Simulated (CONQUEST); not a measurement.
Geometry relaxation of ScSi₂

- system: ScSi₂ (P6/mmm, 6 atoms in the cell)
- method: Kohn-Sham DFT of a periodic cell, revPBE, PseudoDojo NC LDA, no spin polarisation (CONQUEST 1.3)

The structure derives from an entry of the Crystallography Open Database.

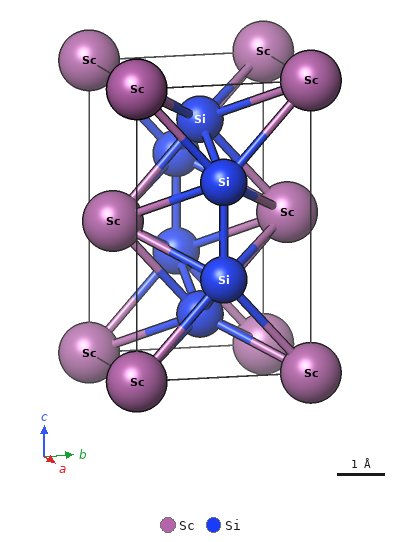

*The starting structure (ball-and-stick view of the cell of the calculation, seen slightly off an axis).*

Near neighbours in the crystal (not all of them lie inside the picture): Sc has 12 Si at 2.87 Å; Si has 6 Sc at 2.87 Å and 3 Si at 2.11 Å.

### Input
```
IO.Title ScSi2
IO.Coordinates coords.dat
IO.FractionalAtomicCoords F
IO.Iprint 2
IO.Iprint_init 1
General.NumberOfSpecies 2
General.PseudopotentialType hamann
General.DistanceUnits A
General.FunctionalType 102
General.DifferentFunctional T
AtomMove.TypeOfRun sqnm
AtomMove.FullStress T
Grid.GridCutoff 60
DM.SolutionMethod diagon
Diag.MPMesh T
Diag.GammaCentred T
Diag.MPMeshX 7
Diag.MPMeshY 7
Diag.MPMeshZ 4
Diag.kT 0.00367493
minE.SCTolerance 1e-7
SC.MaxIters 100
IO.AtomChargeOutput T
AtomMove.NumSteps 30
AtomMove.WriteExtXYZ T
AtomMove.OutputFreq 1
AtomMove.WriteXSF F
IO.Iprint_SC 1
IO.Iprint_DM 1
AtomMove.MaxForceTol 1e-3
%block ChemicalSpeciesLabel
1 44.960 Sc
2 28.090 Si
%endblock
```

Run on 1 thread of AMD EPYC (Zen 3), 64 GiB of memory available, shared host.

Command:
```bash
OMP_NUM_THREADS=1 Conquest
```

### Log
```
Simulation cell dimensions:     3.6600 A  x     3.8700 A  x     6.3393 A

      Atomic coordinates (A )
         Atom         X         Y         Z  Species
            1    0.0000    0.0000    0.0000        1
            2    3.4582    0.0000    5.9898        1
            3    0.0000    3.6566    3.9932        2
            4    3.4582    3.6566    9.9830        2
            5    0.0000    3.6566    7.9864        2
            6    3.4582    3.6566    1.9966        2

         Monkhorst-Pack mesh:   7 x   7 x   4 gamma-centred
        This calculation includes non-local pseudopotentials,
         with a maximum core radius of      8.02338350

    Job title: ScSi2
    Job to be run: SQNM atomic relaxation

    Ground state search:
      Support functions represented with PAO basis
      1:1 PAO to SF mapping
      Non-spin-polarised electrons
      Solving for the K matrix using diagonalisation
      Using Fermi-Dirac smearing

    Integration grid size:     32 x   32 x   48

    Integration grid spacing:  0.114 A  x 0.121 A  x 0.132 A

    Number of species:  2
    --------------------------------------------------------
    |   #  mass (au)  Charge (e)  SF Rad (A )  NSF  Label  |
    --------------------------------------------------------
    |   1     44.960      11.000        4.490   10  Sc     |
    |   2     28.090       4.000        4.226    4  Si     |
    --------------------------------------------------------
          SCF tolerance:                 0.00000010
          SCF iterations:               100

    The functional used will be GGA revPBE98

    Minimum blocs/proc is      768. Maximum blocs/proc is      768
    set_atom_dens: In set_atomic_density, electrons :      38.000000000000

    Screened ion int: energy:     -82.029773258249 Ha

    sqnm: starting SQNM atomic relaxation
    sqnm: Tolerance:   0.0010 Ha/A  Maximum steps:   30
          Harris-Foulkes Energy            :      -113.765980327153400 Ha
          Free Energy (E-TS)               :      -113.768779515856934 Ha
          Harris-Foulkes Energy            :      -113.762889956057606 Ha
          Free Energy (E-TS)               :      -113.765557747150751 Ha
          Harris-Foulkes Energy            :      -113.762424573401830 Ha
          Free Energy (E-TS)               :      -113.765213680253524 Ha
          Harris-Foulkes Energy            :      -113.761752230777262 Ha
          Free Energy (E-TS)               :      -113.764477344927059 Ha
          Harris-Foulkes Energy            :      -113.761752274297592 Ha
          Free Energy (E-TS)               :      -113.764476822935492 Ha
          Harris-Foulkes Energy            :      -113.761752515334308 Ha
          Free Energy (E-TS)               :      -113.764476545348671 Ha
          Harris-Foulkes Energy            :      -113.761752453468517 Ha
          Free Energy (E-TS)               :      -113.764476689278652 Ha
      PulayMixSC: Reached SCF tolerance of  0.64368E-07 after      7 iterations
      | Number of electrons      =        37.999997
      | GS Energy as E-(1/2)TS   =      -113.763114571373578 Ha
      | Free Energy as E-TS      =      -113.764476689278652 Ha
      |* Harris-Foulkes energy   =      -113.761752453468517 Ha
      |* DFT total energy        =      -113.761752453459337 Ha

      force: Forces on atoms (Ha/A )
      force:  Atom   X              Y              Z
      force:     1   0.0000000000   0.0000000000  -0.0000000000
      force:     2  -0.0000000000   0.0000000000  -0.0000000000
      force:     3   0.0000000000  -0.0000000000  -0.0014949306
      force:     4   0.0000000000  -0.0000000000  -0.0014949306
      force:     5  -0.0000000000   0.0000000000   0.0014949306
      force:     6  -0.0000000000  -0.0000000000   0.0014949306

      force: Maximum force :        0.00149493(Ha/A ) on atom         4 in z direction
      force: Force Residual:        0.00122061 Ha/A
      force: Total stress:        -55.65923622     0.00000000     0.00000000 GPa
                             0.00000000   -10.26285276     0.00000000
                             0.00000000     0.00000000   -56.87043607
      force: Average pressure:     40.93084168 GPa

      get_E_and_F: Change in energy during last step of electronic optimisation:  0.61866E-07

    GeomOpt - Iter:    0 MaxF:   0.00149493 Ha/A  E:    -113.76175245 Ha dE:     0.00000000 Ha

    maximum force below threshold:      0.00149 Ha/A

    BIBLIOGRAPHY: Please consider citing the following references in the conquest.bib file

    CONQUEST:         Bowler2002pt, Miyazaki2004, Nakata2020
    Basis:            Bowler2019
    DM:               Bowler:2006xr
    Pseudopotentials: Hamann2013, Bowler2019
    XC functional:    Zhang1998

    Warnings written to file Conquest_warnings; please check
```

### File coords.dat
```
    3.6600000000     0.0000000000     0.0000000000
    0.0000000000     3.8700000000     0.0000000000
    0.0000000000     0.0000000000     6.3393059560
6
  0.0000000000   0.0000000000   0.0000000000 1 T T T
  1.8300000000   0.0000000000   3.1696529780 1 T T T
  0.0000000000   1.9350000000   2.1131019832 2 T T T
  1.8300000000   1.9350000000   5.2827549612 2 T T T
  0.0000000000   1.9350000000   4.2262039728 2 T T T
  1.8300000000   1.9350000000   1.0565509948 2 T T T
```

### File coord_next.dat
```
      6.91639761917565110      0.00000000000000000      0.00000000000000000
      0.00000000000000000      7.31324010552179526      0.00000000000000000
      0.00000000000000000      0.00000000000000000     11.97955208232361279
       6
      0.00000000000000000      0.00000000000000000      0.00000000000000000     1  T  T  T
      3.45819880958782555      0.00000000000000000      5.98977604116180640     1  T  T  T
      0.00000000000000000      3.65662005276089763      3.99318402340978862     2  T  T  T
      3.45819880958782555      3.65662005276089763      9.98296006457159635     2  T  T  T
      0.00000000000000000      3.65662005276089763      7.98636805891382373     2  T  T  T
      3.45819880958782555      3.65662005276089763      1.99659201775201800     2  T  T  T
```

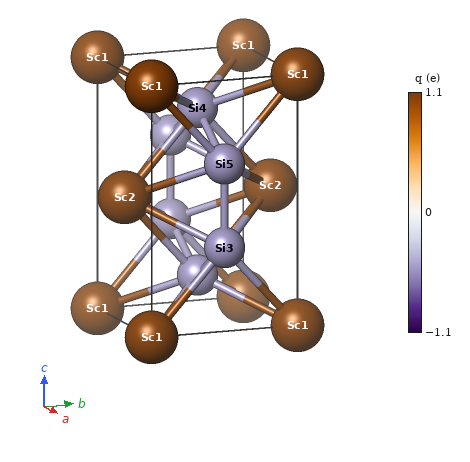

*Mulliken charges, as the colour of each atom (ball-and-stick view of the cell of the calculation, seen slightly off an axis; atoms are numbered from 1 in the order of the input).*

By element: Sc +1.07 and Si −0.53 e.

### Key numbers

```tsv
quantity	value
outcome	converged
space group (tolerance 0.01 Å)	P6/mmm (191)
electrons treated	38
free energy	−3095.6891 eV
Fermi energy	−4.469 eV
gap on the k-point mesh	none (metallic)
pressure	40.93 GPa
final volume	89.79 Å³
largest force (length of the vector)	0.041 eV/Å
wall time	27 s
peak memory	0.31 GiB
```

Further notes kept with the run: read_and_write: Functional in input file differs to pseudopotential but proceeding: 102 -1012. Points of doubt noted for this run: output prints bohr positions as angstrom; potential of other functional; small atomic basis.
